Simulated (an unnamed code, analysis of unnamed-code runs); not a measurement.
## Preparing Si (Fd-3m) as a host crystal

Before any defect goes in: Si (Fd-3m) at rest, and how it screens a charge.

Calculated with the unnamed code; plane-wave PAW DFT, PBE; relaxation of the host's cell and atoms, in the first sound run; inputs show where later runs differ.

**Measured values to reproduce.**

“Enhanced near-infrared absorber: two-step fabricated structured black silicon and its device application” (2018, pmc:6179974) reports for Si, diamond cubic, by absorptance spectroscopy with Tauc analysis (unstructured n-type silicon wafer, reference for black silicon, 300 K): band gap (indirect optical gap from Tauc plot of Kubelka-Munk function) 1.12 eV [Extrapolated Tauc tangent of Kubelka-Munk function at room temperature; phonon-assisted …].

This is a report of a sequence of runs, with most program output left out.

## (1) The starting structure

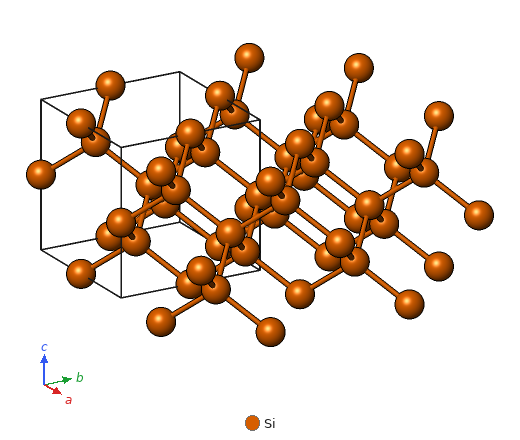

The cell as given, from a free direction (silicon orange). 2×2×1 cells are drawn. This picture shows the conventional cell, with its axes. Some periodic images of atoms are drawn too.

## (2) Host cell relaxation

Cell and atoms are relaxed together, until forces and stress fall under their thresholds.

Contents of cell/input.yaml:

```yaml
crystal:
  lattice:
    - [0.0, 2.7163948, 2.7163948]
    - [2.7163948, 0.0, 2.7163948]
    - [2.7163948, 2.7163948, 0.0]
  atoms:
    - { symbol: Si, position: [0.0, 0.0, 0.0] }
    - { symbol: Si, position: [0.25, 0.25, 0.25] }
basis:
  ecutwfc: 420
  xc_grid: 2
hamiltonian:
  xc: pbe
kpoints:
  mp_grid: { grid: [9, 9, 9] }
scf:
  occupations: { method: fixed }
  max_iter: 100
relax:
  f_tol: 0.005
  max_steps: 60
  cell: {}
output:
  forces: true
  stress: true
checkpoint:
  write: "../cell.run"
  compress: false
  write_wavefunctions: false
  write_every: 100000
```

Started as:

```
$ dft run input.yaml --threads 12 --pin off --max-ram 56524MiB --backend cuda --events-out ev --progress --plain --runs-dir out
```

Wall time 2.1 s (1 × NVIDIA GB200 with 12 threads of Arm Neoverse V2, shared host); peak memory 1 GiB.

Relaxation path:

```
step  energy less that of the first step (eV)  largest force component (eV/Å)  pressure (GPa)  volume (Å³)
   1                                   0.0000                          0.0000            1.91        40.09
   2                                  -0.0045                          0.0000            0.46        40.71
   3                                  -0.0048                          0.0000            0.01        40.91
  4*                                  -0.0049                          0.0000            0.02        40.91
```

Relaxation steps marked * repeat the geometry before them on a plane-wave basis chosen anew for their cell, so energy and pressure can jump there.

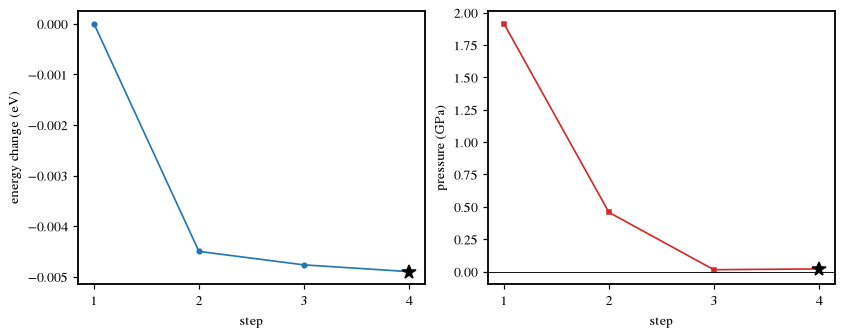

Energy and pressure along the relaxation. Stars mark steps on a basis chosen anew.

| conventional cell, symmetrised | before | after | change |
| --- | --- | --- | --- |
| a (Å) | 5.433 | 5.470 | +0.7 % |
| b (Å) | 5.433 | 5.470 | +0.7 % |
| c (Å) | 5.433 | 5.470 | +0.7 % |
| volume (Å³/atom) | 20.04 | 20.46 | +2.1 % |

Final coordinates:

```
Si
1.0
     0.00000    2.73491    2.73491
     2.73491    0.00000    2.73491
     2.73491    2.73491    0.00000
Si
2
Direct
  0.00000 0.00000 0.00000
  0.25000 0.25000 0.25000
```

Numbers from this step:

```
pressure : 0.02080 GPa
```

The relaxation ends with a pressure of 0.02 GPa.

## (3) Dielectric tensors of the host

The response to a uniform electric field gives the electronic dielectric tensor.

This step: plane-wave PAW DFPT, PBE; dielectric tensors, Born charges and zone-centre modes of the host (unnamed code).

Contents of eps/input.yaml:

```yaml
crystal:
  lattice:
    - [0.0, 2.7349101877, 2.7349101877]
    - [2.7349101877, 0.0, 2.7349101877]
    - [2.7349101877, 2.7349101877, 0.0]
  atoms:
    - { symbol: Si, position: [0.0, 0.0, 0.0] }
    - { symbol: Si, position: [0.25, 0.25, 0.25] }
basis:
  ecutwfc: 420
hamiltonian:
  xc: pbe
kpoints:
  mp_grid: { grid: [8, 8, 8] }
scf:
  occupations: { method: fixed }
  max_iter: 100
phonons:
  method: dfpt
  dielectric: true
  rigid_motions: translations
```

Wall time 6.2 s (1 × NVIDIA GB200 with 12 threads); peak memory 1.6 GiB; 19 s of CPU time.

Electronic dielectric tensor:

```
12.98  0.00  0.00
 0.00 12.98  0.00
 0.00  0.00 12.98
```

Static dielectric tensor:

```
12.98  0.00  0.00
 0.00 12.98  0.00
 0.00  0.00 12.98
```

The electronic dielectric tensor is isotropic, 12.98. The static dielectric tensor is isotropic, 12.98.

## (4) Primitive cell on a dense mesh

A dense mesh gives the host's converged energy, against which the supercell's sampling is tested.

This step: plane-wave PAW DFT, PBE; single point of the host's primitive cell on a dense mesh (unnamed code).

Contents of dense/input.yaml:

```yaml
crystal:
  lattice:
    - [0.0, 2.7349101877, 2.7349101877]
    - [2.7349101877, 0.0, 2.7349101877]
    - [2.7349101877, 2.7349101877, 0.0]
  atoms:
    - { symbol: Si, position: [0.0, 0.0, 0.0] }
    - { symbol: Si, position: [0.25, 0.25, 0.25] }
basis:
  ecutwfc: 420
  xc_grid: 2
hamiltonian:
  xc: pbe
kpoints:
  mp_grid: { grid: [9, 9, 9] }
scf:
  occupations: { method: fermi_dirac, width: 0.01 }
  max_iter: 80
```

Wall time 1.4 s (1 × NVIDIA GB200 with 12 threads); peak memory 1 GiB; 1.6 s of CPU time.

## (5) Self-consistent run

This step: plane-wave PAW DFT, PBE; single point of the defect-free supercell, a test of its k-points (unnamed code).

System of this step: Si (Fd-3m). The cell holds 216 atoms: 216 Si. Its edges and angles: a = 16.409 Å, b = 16.409 Å, c = 16.409 Å, α = 90.0°, β = 90.0°, γ = 90.0°.

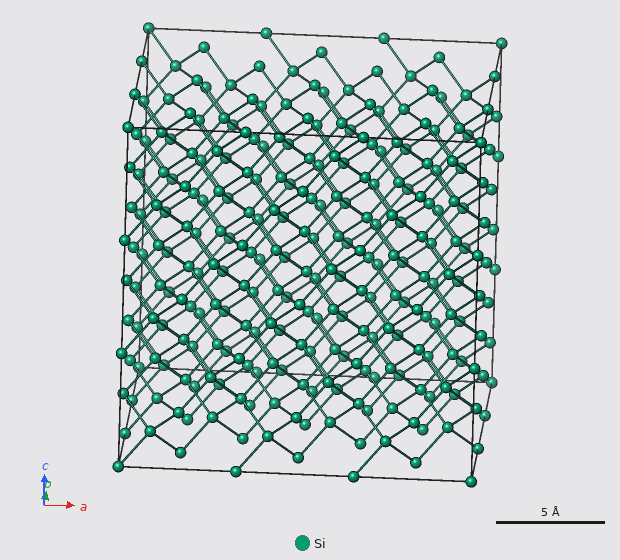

The cell of this step (silicon teal). Bonds to atoms that aren't drawn are left out. Some periodic images of atoms are drawn too.

Contents of pristine.sampling/input.yaml:

```yaml
crystal:
  lattice:
    - [16.409461126, 0.0, 0.0]
    - [0.0, 16.409461126, 0.0]
    - [0.0, 0.0, 16.409461126]
  atoms:
    - { symbol: Si, position: [0.0, 0.0, 0.0] }
    - { symbol: Si, position: [0.0, 0.1666666667, 0.1666666667] }
    - { symbol: Si, position: [0.1666666667, 0.0, 0.1666666667] }
    - { symbol: Si, position: [0.1666666667, 0.1666666667, 0.0] }
    - { symbol: Si, position: [0.0833333333, 0.0833333333, 0.0833333333] }
    - { symbol: Si, position: [0.0833333333, 0.25, 0.25] }
    - { symbol: Si, position: [0.25, 0.0833333333, 0.25] }
    - { symbol: Si, position: [0.25, 0.25, 0.0833333333] }
    - { symbol: Si, position: [0.0, 0.0, 0.3333333333] }
    - { symbol: Si, position: [0.0, 0.1666666667, 0.5] }
    - { symbol: Si, position: [0.1666666667, 0.0, 0.5] }
    - { symbol: Si, position: [0.1666666667, 0.1666666667, 0.3333333333] }
    - { symbol: Si, position: [0.0833333333, 0.0833333333, 0.4166666667] }
    - { symbol: Si, position: [0.0833333333, 0.25, 0.5833333333] }
    - { symbol: Si, position: [0.25, 0.0833333333, 0.5833333333] }
    - { symbol: Si, position: [0.25, 0.25, 0.4166666667] }
    - { symbol: Si, position: [0.0, 0.0, 0.6666666667] }
    - { symbol: Si, position: [0.0, 0.1666666667, 0.8333333333] }
    - { symbol: Si, position: [0.1666666667, 0.0, 0.8333333333] }
    - { symbol: Si, position: [0.1666666667, 0.1666666667, 0.6666666667] }
    - { symbol: Si, position: [0.0833333333, 0.0833333333, 0.75] }
    - { symbol: Si, position: [0.0833333333, 0.25, 0.9166666667] }
    - { symbol: Si, position: [0.25, 0.0833333333, 0.9166666667] }
    - { symbol: Si, position: [0.25, 0.25, 0.75] }
    - { symbol: Si, position: [0.0, 0.3333333333, 0.0] }
    - { symbol: Si, position: [0.0, 0.5, 0.1666666667] }
    - { symbol: Si, position: [0.1666666667, 0.3333333333, 0.1666666667] }
    - { symbol: Si, position: [0.1666666667, 0.5, 0.0] }
    - { symbol: Si, position: [0.0833333333, 0.4166666667, 0.0833333333] }
    - { symbol: Si, position: [0.0833333333, 0.5833333333, 0.25] }
[... 180 atom lines left out ...]
    - { symbol: Si, position: [0.8333333333, 0.6666666667, 0.8333333333] }
    - { symbol: Si, position: [0.8333333333, 0.8333333333, 0.6666666667] }
    - { symbol: Si, position: [0.75, 0.75, 0.75] }
    - { symbol: Si, position: [0.75, 0.9166666667, 0.9166666667] }
    - { symbol: Si, position: [0.9166666667, 0.75, 0.9166666667] }
    - { symbol: Si, position: [0.9166666667, 0.9166666667, 0.75] }
basis:
  ecutwfc: 420
  xc_grid: 2
hamiltonian:
  xc: pbe
kpoints:
  mp_grid: { grid: [1, 1, 1] }
scf:
  occupations: { method: fermi_dirac, width: 0.01 }
  max_iter: 80
```

It took 2.1 s on 1 × NVIDIA GB200 with 12 threads; peak memory 1.6 GiB.

This step gave:

```
energy over dense mesh : 0.01379 eV/atom
```

## (6) What came out

* primitive cell vectors, lengths: 3.868, 3.868, 3.868 Å
* electronic dielectric constant: 12.98
* static dielectric constant: 12.98
* gap on the k-mesh of the response run (PBE): 0.65 eV
* energy an atom at the zone centre alone less that on the dense mesh: 0.014 eV

What this shows: Step 2: The cell grew by 2.1 % in volume. The k-mesh can miss the band edges, so this gap is an upper bound at this level. All at zero temperature.

Computed beside measured:

| quantity | measured | PBE |
| --- | --- | --- |
| band gap (gap on the k-mesh) (eV) | 1.12 | 0.62 (-0.50 eV) |

Measured values from pmc:6179974 (2018).

How well it matches: The band gap is off by -0.50 eV. Local and semilocal functionals usually give gaps below the measured ones. The computed gap is read on a k-mesh, which can miss the band edges. An optical gap can lie under the band gap by the exciton's binding. Zero-point and thermal motion shift the measured gap.

[Logs are printed without paths, hosts, clocks, repeated set-up lines and the standing remarks that a program may print on its own settings, such as how far it seeks lower states.]

[Hosts, paths, dates, database ids (printed as entryN), source tags and the programs' standing remarks are cut or masked in the printed files.]

[Runs of the host that timed out are not shown.]

[For some hosts the program warned that the k-mesh of the response run may be too coarse for force constants and the static dielectric constant; such warnings are not always shown.]

[The program warned that the k-mesh of a response run behind this text may be too coarse: force constants, and the static dielectric constant and all else formed from them, are not shown converged.]
